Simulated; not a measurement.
# BH₆NSi: one molecule under many settings, part 2 of 2

Gaussian basis; the settings change from run to run. Earlier steps stand in the parts before.

## 7. PBE0-DH/6-31++G**

This run has density fitting with cc-pVTZ-jkfit, relativity set to scalar.

File in.yaml:

```yaml
crystal:
  periodic: [false, false, false]
  atoms:
    - {symbol: B, position_ang: [-1.027291, 0.735327, -1.034808]}
    - {symbol: Si, position_ang: [0.596442, 0.206103, 0.010026]}
    - {symbol: N, position_ang: [0.333141, -1.238843, 0.913609]}
    - {symbol: H, position_ang: [-2.123299, 0.323577, -0.783871]}
    - {symbol: H, position_ang: [-0.938577, 1.540222, -1.916108]}
    - {symbol: H, position_ang: [0.923284, 1.429465, 0.825298]}
    - {symbol: H, position_ang: [1.788681, -0.017606, -0.855492]}
    - {symbol: H, position_ang: [1.084251, -1.654114, 1.441044]}
    - {symbol: H, position_ang: [-0.548231, -1.370432, 1.383201]}
basis:
  gaussian: {orbitals: "6-31++G**", fitting: {mean_field: cc-pVTZ-jkfit}}
hamiltonian: {xc: {name: PBE0-DH}, pseudopotentials: {relativity: scalar}}
output: {forces: true}
```

Started as:

```console
> dft run in.yaml --threads 2 --pin off --events-out ev --progress --plain --max-ram 4352MiB
```

The program printed, shortened:

```text
Functional definition: PBE0-DH
  name "PBE0-DH"
  cite "Brémond & Adamo, J. Chem. Phys. 135, 024106 (2011) doi:10.1063/1.3604569"
  cite "Perdew, Burke & Ernzerhof, Phys. Rev. Lett. 77, 3865 (1996) doi:10.1103/PhysRevLett.77.3865"
[...]
459 factors; integrals over basis functions are off by at most 1.6e-1 eV
[...]
mean field -10148.11422254 eV, -372.9363190394 hartree, gradient 4.7e-6 eV, S^2 0.000000; 0 other end points of the search recorded, 0 dependent functions left out
7 core orbitals not correlated: weight in the atoms' cores, before any rotation towards them, 1.000 or more for the frozen orbitals, at most 0.000 for the correlated occupied ones
reference -10148.11427072 eV, -372.9363208102 hartree; 9, 9 occupied and 81, 81 virtual orbitals, 459 factors
second order -12.02693599 eV of doubles, -0.00000000 eV of singles
[...]
Total energy: -10149.61763772 eV, -372.9915685284 hartree
Relativity: scalar
Atom 0 at    -1.027291     0.735327    -1.034808 Å, force    -0.122592     0.021384    -0.081429 eV/Å
Atom 1 at     0.596442     0.206103     0.010026 Å, force     0.214544     0.302496    -0.133520 eV/Å
Atom 2 at     0.333141    -1.238843     0.913609 Å, force    -0.049685    -0.180536     0.221611 eV/Å
Atom 3 at    -2.123299     0.323577    -0.783871 Å, force     0.066779     0.025799    -0.012978 eV/Å
Atom 4 at    -0.938577     1.540222    -1.916108 Å, force    -0.004746    -0.052565     0.053616 eV/Å
Atom 5 at     0.923284     1.429465     0.825298 Å, force    -0.016309    -0.114297    -0.036945 eV/Å
Atom 6 at     1.788681    -0.017606    -0.855492 Å, force    -0.092481     0.007695     0.067453 eV/Å
Atom 7 at     1.084251    -1.654114     1.441044 Å, force    -0.060694     0.007801    -0.046282 eV/Å
Atom 8 at    -0.548231    -1.370432     1.383201 Å, force     0.065182    -0.017777    -0.031526 eV/Å
Dipole moment:    -0.075865    -0.069441     0.199987 e Å
```

It took 3.7 s on 2 threads of Arm Neoverse V1, shared host.

Largest force 0.394 eV/Å, dipole 1.08 D.

## 8. wB97X-V/def2-TZVP

This run has charge +1, multiplicity 2, relativity set to scalar.

in.yaml: that of step 7 with these lines changed.

```diff
@@ -13,4 +13,6 @@
 basis:
-  gaussian: {orbitals: "6-31++G**", fitting: {mean_field: cc-pVTZ-jkfit}}
-hamiltonian: {xc: {name: PBE0-DH}, pseudopotentials: {relativity: scalar}}
+  gaussian: {orbitals: def2-TZVP}
+total_charge: 1
+magnetization: {spin_polarized: true, initial_magnetization: 1}
+hamiltonian: {xc: {name: wB97X-V}, pseudopotentials: {relativity: scalar}}
 output: {forces: true}
```

The command is unchanged.

The program printed, shortened:

```text
Functional definition: wB97X-V
  name "wB97X-V"
  cite "Mardirossian & Head-Gordon, Phys. Chem. Chem. Phys. 16, 9904 (2014) doi:10.1039/C3CP54374A"
  cite "Becke, J. Chem. Phys. 107, 8554 (1997) doi:10.1063/1.475007"
  cite "Vydrov & Van Voorhis, J. Chem. Phys. 133, 244103 (2010) doi:10.1063/1.3521275"
[...]
      + integral(e_c_pw_opposite_spin*poly(b97_u_opposite, cos0, cos1)) + vv10(b, c)
840 factors; their error is unknown
254 factors; integrals over basis functions are off by at most 1.5e-5 eV
[...]
mean field -10146.45271555 eV, -372.8752597840 hartree, gradient 4.4e-5 eV, S^2 0.763274; 2 other end points of the search recorded, 0 dependent functions left out
[...]
reference -10146.45271344 eV, -372.8752597064 hartree; 16, 15 occupied and 119, 120 virtual orbitals, 840 factors
Total energy: -10146.45271344 eV, -372.8752597064 hartree
Relativity: scalar
Atom 0 at    -1.027291     0.735327    -1.034808 Å, force    -1.066766     0.262499    -0.307507 eV/Å
Atom 1 at     0.596442     0.206103     0.010026 Å, force     0.905859     0.915025    -2.266291 eV/Å
Atom 2 at     0.333141    -1.238843     0.913609 Å, force     0.050920     0.803314     1.323695 eV/Å
Atom 3 at    -2.123299     0.323577    -0.783871 Å, force     0.207303    -0.122329     0.114494 eV/Å
Atom 4 at    -0.938577     1.540222    -1.916108 Å, force     0.343833    -0.122047     0.162803 eV/Å
Atom 5 at     0.923284     1.429465     0.825298 Å, force    -0.254027    -0.225153     0.582960 eV/Å
Atom 6 at     1.788681    -0.017606    -0.855492 Å, force    -0.059267    -0.165947     0.403173 eV/Å
Atom 7 at     1.084251    -1.654114     1.441044 Å, force     0.545151    -0.953468    -0.148257 eV/Å
Atom 8 at    -0.548231    -1.370432     1.383201 Å, force    -0.673006    -0.391894     0.134928 eV/Å
Dipole moment:     0.025578    -0.346487     0.526619 e Å
```

Wall time 14 s (2 threads of Arm Neoverse V1, shared host); peak memory 0.41 GiB.

Largest force 2.607 eV/Å, ⟨S²⟩ 0.763.

## 9. B2PLYP/def2-SVP

Set apart from the defaults: charge -1, multiplicity 2, a grid of angular degree 23.

in.yaml: that of step 8 with these lines changed.

```diff
@@ -13,6 +13,6 @@
 basis:
-  gaussian: {orbitals: def2-TZVP}
-total_charge: 1
+  gaussian: {orbitals: def2-SVP, final_grid: {core_spheres: 8, valence_spheres: 7, degree: 23}}
+total_charge: -1
 magnetization: {spin_polarized: true, initial_magnetization: 1}
-hamiltonian: {xc: {name: wB97X-V}, pseudopotentials: {relativity: scalar}}
+hamiltonian: {xc: {name: B2PLYP}}
 output: {forces: true}
```

Launched as before.

The program printed, shortened:

```text
Functional definition: B2PLYP
  name "B2PLYP"
  cite "Grimme, J. Chem. Phys. 124, 034108 (2006) doi:10.1063/1.2148954"
  cite "Becke, Phys. Rev. A 38, 3098 (1988) doi:10.1103/PhysRevA.38.3098"
  cite "Lee, Yang & Parr, Phys. Rev. B 37, 785 (1988) doi:10.1103/PhysRevB.37.785"
[...]
766 factors; integrals over basis functions are off by at most 1.1e-3 eV
[...]
mean field -10127.19331771 eV, -372.1674899678 hartree, gradient 3.6e-6 eV, S^2 0.754981; 0 other end points of the search recorded, 0 dependent functions left out
7 core orbitals not correlated: weight in the atoms' cores, before any rotation towards them, 1.000 or more for the frozen orbitals, at most 0.000 for the correlated occupied ones
reference -10127.19344508 eV, -372.1674946483 hartree; 10, 9 occupied and 59, 60 virtual orbitals, 766 factors
second order -12.36293105 eV of doubles, -0.00000000 eV of singles
[...]
Total energy: -10130.53143646 eV, -372.2901635691 hartree
Atom 0 at    -1.027291     0.735327    -1.034808 Å, force     0.621662    -0.466663     0.327859 eV/Å
Atom 1 at     0.596442     0.206103     0.010026 Å, force    -1.894684     1.514804    -1.669533 eV/Å
Atom 2 at     0.333141    -1.238843     0.913609 Å, force     0.419262    -0.934416     0.451405 eV/Å
Atom 3 at    -2.123299     0.323577    -0.783871 Å, force    -0.570799    -0.282718     0.206846 eV/Å
Atom 4 at    -0.938577     1.540222    -1.916108 Å, force     0.105624     0.481129    -0.449323 eV/Å
Atom 5 at     0.923284     1.429465     0.825298 Å, force     0.772576    -0.063535     0.581181 eV/Å
Atom 6 at     1.788681    -0.017606    -0.855492 Å, force     0.624777    -0.163779     0.159834 eV/Å
Atom 7 at     1.084251    -1.654114     1.441044 Å, force     0.188084    -0.148559     0.345036 eV/Å
Atom 8 at    -0.548231    -1.370432     1.383201 Å, force    -0.266501     0.063738     0.046695 eV/Å
Dipole moment:     0.686767    -0.750895     0.996604 e Å
```

It took 2.7 s on 2 threads of Arm Neoverse V1, shared host.

Largest force 2.945 eV/Å, ⟨S²⟩ 0.755.

## 10. BLYP/def2-SVP

This run has D3(BJ) with three-body dispersion.

in.yaml: that of step 9 with these lines changed.

```diff
@@ -13,6 +13,4 @@
 basis:
-  gaussian: {orbitals: def2-SVP, final_grid: {core_spheres: 8, valence_spheres: 7, degree: 23}}
-total_charge: -1
-magnetization: {spin_polarized: true, initial_magnetization: 1}
-hamiltonian: {xc: {name: B2PLYP}}
+  gaussian: {orbitals: def2-SVP}
+hamiltonian: {xc: {name: BLYP}, dispersion: d3bjatm}
 output: {forces: true}
```

Same command.

The program printed, shortened:

```text
Functional definition: BLYP
  name "BLYP"
  cite "Becke, Phys. Rev. A 38, 3098 (1988) doi:10.1103/PhysRevA.38.3098"
  cite "Lee, Yang & Parr, Phys. Rev. B 37, 785 (1988) doi:10.1103/PhysRevB.37.785"
[...]
870 factors; their error is unknown
[...]
mean field -10135.23110048 eV, -372.4628730362 hartree, gradient 5.4e-5 eV, S^2 0.000000; 0 other end points of the search recorded, 0 dependent functions left out
[...]
reference -10135.23144386 eV, -372.4628856553 hartree; 16, 16 occupied and 60, 60 virtual orbitals, 870 factors
Total energy: -10135.55191737 eV, -372.4746628396 hartree
Atom 0 at    -1.027291     0.735327    -1.034808 Å, force     0.214842    -0.091344     0.103926 eV/Å
Atom 1 at     0.596442     0.206103     0.010026 Å, force    -0.047331     0.349246    -0.265962 eV/Å
Atom 2 at     0.333141    -1.238843     0.913609 Å, force    -0.036131    -0.269516    -0.331626 eV/Å
Atom 3 at    -2.123299     0.323577    -0.783871 Å, force    -0.370521    -0.135164     0.101881 eV/Å
Atom 4 at    -0.938577     1.540222    -1.916108 Å, force     0.028665     0.277703    -0.299628 eV/Å
Atom 5 at     0.923284     1.429465     0.825298 Å, force     0.079721     0.291544     0.121852 eV/Å
Atom 6 at     1.788681    -0.017606    -0.855492 Å, force     0.225095    -0.005438    -0.156967 eV/Å
Atom 7 at     1.084251    -1.654114     1.441044 Å, force     0.519270    -0.317042     0.385925 eV/Å
Atom 8 at    -0.548231    -1.370432     1.383201 Å, force    -0.613611    -0.099990     0.340601 eV/Å
Dipole moment:    -0.064525    -0.146529     0.225690 e Å
```

Run time: 0.95 s. Hardware: 2 threads of Arm Neoverse V1, shared host.

Largest force 0.720 eV/Å, dipole 1.33 D.

## 11. The runs in one table

| level | charge | multiplicity | geometry | functions | energy (eV) | time |
| --- | --- | --- | --- | --- | --- | --- |
| rPW86-PBE/cc-pVTZ | 0 | 1 | relaxed | 178 | -10155.781 | 4 s |
| wB97M-V/def2-mTZVPP | 0 | 1 | relaxed | 100 | -10140.016 | 6.5 s |
| SVWN5/x2c-TZVPPall | 0 | 1 | relaxed | 188 | -10106.610 | 1.4 s |
| wB97X-V/cc-pVDZ | 0 | 1 | scaled | 76 | -10137.156 | 26 s |
| r2SCAN/def2-mTZVP | 0 | 1 | relaxed | 78 | -10139.467 | 2.3 s |
| PBE0-DH/6-31++G** | 0 | 1 | relaxed | 97 | -10149.618 | 3.7 s |
| wB97X-V/def2-TZVP | 1 | 2 | relaxed | 135 | -10146.453 | 14 s |
| B2PLYP/def2-SVP | -1 | 2 | relaxed | 76 | -10130.531 | 2.7 s |
| BLYP/def2-SVP | 0 | 1 | relaxed | 76 | -10135.552 | 0.95 s |

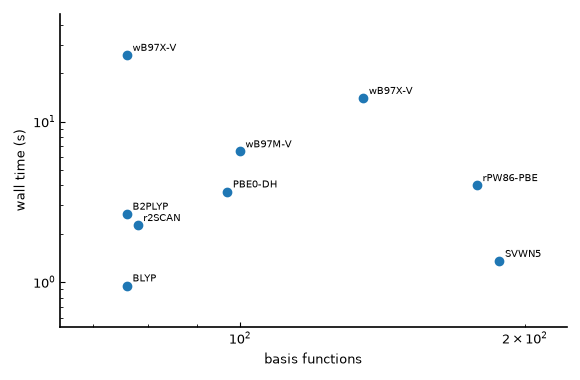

Wall time against the number of basis functions (shared host).

## 12. What came out

What follows sums up all 2 parts.

| quantity | value |
| --- | --- |
| runs | 9 |
| quickest | BLYP/def2-SVP, 0.95 s |
| slowest | wB97X-V/cc-pVDZ, 26 s |
| spread of total energies, same state and geometry | 49.2 eV |
| dipole, same state and geometry | 1.08 to 1.33 D |

In words: wB97X-V/cc-pVDZ took 27 times as long as BLYP/def2-SVP. The jobs differ in tasks and options as well as level. The totals spread over 49 eV; they can't be compared across methods or bases. Some of these runs are scalar-relativistic and others not, which shifts the totals of all-electron atoms past neon by eV; core potentials, where a basis has them, take the core out of the total altogether. At the PBE0-D4/def2-TZVP geometry and in the same state, runs without warnings or point charges leave forces up to 0.72 eV/Å (BLYP/def2-SVP), against 3.7 eV/Å where the atoms were moved. At that geometry and state the dipole changes by 23 % between the lowest and highest value.
